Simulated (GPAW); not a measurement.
# Cost against accuracy in the optics of TlBr, part 2 of 2

How far do the settings move the optical read-outs of TlBr?

GPAW 26.7.0; DFT, LDA, plane-wave PAW (GPAW data sets), scalar-relativistic, RPA, optical limit.

So far. Step 5 (Broadening, 0.3 eV): ε∞ goes from 6.04 to 6.02 and the main peak goes from 4.82 to 4.75 eV, at about the same cost with the bands' step included (this step alone took 8.6 s, against 8.7 s). Step 6 (Long-range kernel, α = 0.1 with scissors of 1.5 eV): ε∞ goes from 6.04 to 5.02 and the main peak goes from 4.82 to 6.31 eV, at about the same cost with the bands' step included (this step alone took 8.6 s, against 8.7 s). Kernel and scissors change together here, so their effects are mixed.

### Step 8. Bootstrap kernel with scissors of 1.5 eV (continued)

Level of this step: DFT, LDA, plane-wave PAW (GPAW data sets), scalar-relativistic, linear-response TDDFT with the bootstrap kernel, optical limit (GPAW).

The Im ε has structure finer than the step of the table below, so its rows give means over 1 eV, whole bins alone (the curve runs from 0 to 19.9 eV). Peaks (eV: height): base run 3.7: 8.50, 4.8: 12.4, 9.8: 2.72; bootstrap kernel with scissors of 1.5 eV 5.1: 14.8, 5.7: 12.3.

The runs together. The Im ε by photon energy; means over each step:

```csv
photon energy (eV),base run,bootstrap kernel with scissors of 1.5 eV
1,0.102,0.0316
2,0.880,0.0892
3,3.01,0.546
4,7.61,3.85
5,9.03,8.73
6,4.52,10.9
7,3.19,5.06
8,1.53,3.25
9,2.14,1.79
10,1.73,1.82
11,1.16,2.06
12,1.06,1.17
13,1.10,1.10
14,1.15,0.925
15,1.000,1.22
16,1.17,1.01
17,0.600,1.00
18,0.414,0.921
19,0.419,0.424
```

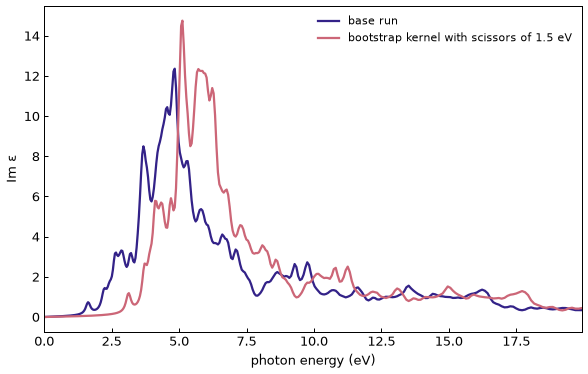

Im ε, plotted against photon energy.

ε∞ goes from 6.04 to 5.61 and the main peak goes from 4.82 to 5.11 eV, at about the same cost with the bands' step included (this step alone took 8.6 s, against 8.7 s). Kernel and scissors change together here, so their effects are mixed.

### Step 9. Fewer bands

Transitions reach only as high as the empty bands summed, and the bands left out also lower the static response.

This step: DFT, LDA, plane-wave PAW (GPAW data sets), scalar-relativistic, RPA, optical limit (GPAW 26.7.0).

Input file df.py:

```python
from gpaw.response.df import DielectricFunction

df = DielectricFunction('full.gpw', frequencies={'type': 'nonlinear', 'domega0': 0.03, 'omega2': 8},
                        ecut=80,
                        eta=0.1,
                        nbands=20,
                        txt='df.txt')
for direction in ['x']:
    df.get_dielectric_function(xc='RPA', direction=direction, filename=f'df_{direction}.csv')
```

Run with:

```
$ OMP_NUM_THREADS=1 python df.py
```

Numbers of over 12 decimals in the logs are rounded to 6 here.

Output:

```text
Using integrator: PointIntegrator
NonLinearFrequencyDescriptor(from 0.000 to 31.274 eV, 399 points)
Nonperiodic BCs:  [False False False]
Using integrator: PointIntegrator
NonLinearFrequencyDescriptor(from 0.000 to 31.274 eV, 399 points)
Nonperiodic BCs:  [False False False]

Calculating chi0 body with:
    Ground state adapter containing:
    Number of spins: 1
    Number of kpoints: 1000
    Number of irreducible kpoints: 56
    Number of completely occupied states: 10
    Number of partially occupied states: 10

    Linear response parametrization:
    q_c: [0.0, 0.0, 0.0]
[...]
Calculating chi0 optical extensions with:
    Ground state adapter containing:
    Number of spins: 1
    Number of kpoints: 1000
    Number of irreducible kpoints: 56
    Number of completely occupied states: 10
    Number of partially occupied states: 10

    Linear response parametrization:
    Number of frequency points: 399
    Planewave cutoff: 80.0
    Number of bands: 20
    Number of planewaves: 93
    Broadening (eta): 0.1
Integrating chi0 head and wings.

Symmetries of q_c:
    Direct symmetries (Uq -> q): 48
    Indirect symmetries (TUq -> q): 0
In total 48 allowed symmetries.

56 groups of equivalent kpoints. 94.400000% reduction.

Integral kind: spectral function wings
```

The job ended after 5.6 s (1 thread of Arm Neoverse V2, shared host; peak memory 0.37 GiB).

This step gave:

```
electronic dielectric constant ε∞, mean over x, y and z (by symmetry where fewer were run) : 6.004
main peak of Im epsilon, first axis                                                        : 4.825 eV
```

The runs together. Table of Im ε by photon energy; read off at these points:

```csv
photon energy (eV),base run,fewer bands
0.0,0,0
1.0,0.0768,0.0764
2.0,0.465,0.462
3.0,2.68,2.68
3.7,8.37,8.34
4.0,5.86,5.82
4.8,12.2,12.1
5.0,8.51,8.48
6.0,4.66,4.69
7.0,2.95,2.99
8.0,1.18,1.17
9.0,2.03,2.07
9.8,2.63,2.76
10.0,1.62,1.76
11.0,1.07,1.15
12.0,0.840,-
13.0,0.999,-
14.0,1.05,-
15.0,0.994,-
16.0,1.20,-
17.0,0.513,-
18.0,0.460,-
19.0,0.402,-
```

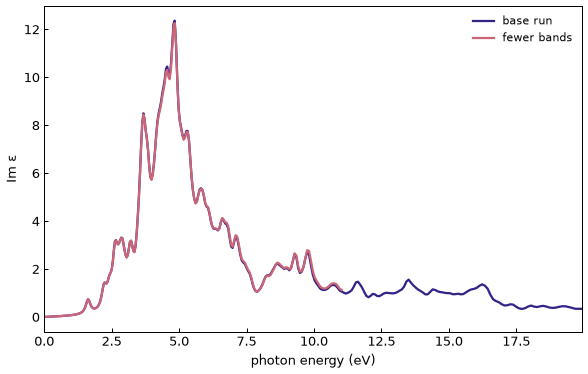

Im ε, plotted against photon energy.

ε∞ goes from 6.04 to 6.00 and the main peak stays at 4.82 eV, at about the same cost with the bands' step included (this step alone took 5.6 s, against 8.7 s).

### Step 10. Cost and result

Missteps, static runs and runs along another axis are left out of this table.

Times include the step that made the bands; memory is that of the last step alone.

Times are for 1 thread of Arm Neoverse V2, shared host. The series side by side:

```csv
no.,run,"electronic dielectric constant ε∞, mean over x, y and z (by symmetry where fewer were run)","main peak of Im epsilon, first axis (eV)",time,memory (GiB)
1,"dielectric function, RPA",6.041,4.822,65 s,0.4
2,"broadening, 0.3 eV",6.018,4.746,65 s,0.4
3,"long-range kernel, α = 0.1 with scissors of 1.5 eV",5.015,6.307,65 s,0.4
4,bootstrap kernel with scissors of 1.5 eV,5.610,5.109,65 s,0.4
5,fewer bands,6.004,4.825,62 s,0.37
```

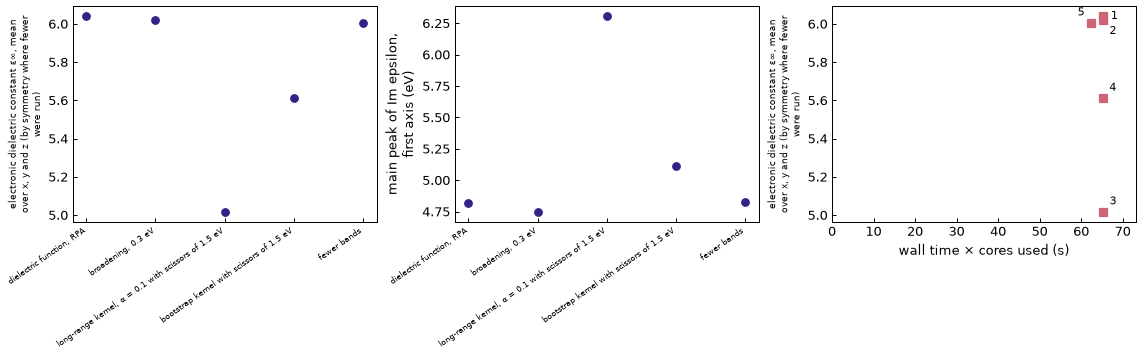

The series as plots; the last panel sets the first result against cost, with the runs numbered as in the table.

### Step 11. What came out

```yaml
electronic_dielectric_constant_eps_infinity_mean_over_x_y_and_z_by_symmetry_where_fewer_were_run_rpa: 6.04
main_peak_of_im_epsilon_first_axis: 4.82 eV
```

ε∞, missteps apart, moves most in “long-range kernel, α = 0.1 with scissors of 1.5 eV” (-17 %) and “bootstrap kernel with scissors of 1.5 eV” (-7 %). It changes by under 1 % in “fewer bands” and “broadening, 0.3 eV”. On the mesh the gap is 1.63 eV and the least direct gap 1.63 eV. Across the runs of step 10 the electronic dielectric constant ε∞, mean over x, y and z (by symmetry where fewer were run) runs from 5.02 (long-range kernel, α = 0.1 with scissors of 1.5 eV) to 6.04 (dielectric function, RPA). In the base spectrum excitons and phonon-assisted transitions are missing; LDA gaps are as a rule too small, which pulls the onset down and ε∞ up, while the missing spin-orbit coupling works the other way with such heavy atoms. Long-range and bootstrap kernels model the attraction of electron and hole only roughly. Spin-orbit coupling is left out although heavy atoms are present. The sum runs over mesh points, so small or evenly spaced maxima can still be ripples of the mesh.

[Machine, clock and banner lines and Python warnings are left out of the logs.]

[Logs are printed without paths, hosts, clocks, repeated set-up lines and the standing remarks that a program may print on its own settings, such as how far it seeks lower states.]

[Hosts, paths, dates, database ids (printed as entryN), source tags and the programs' standing remarks are cut or masked in the printed files.]
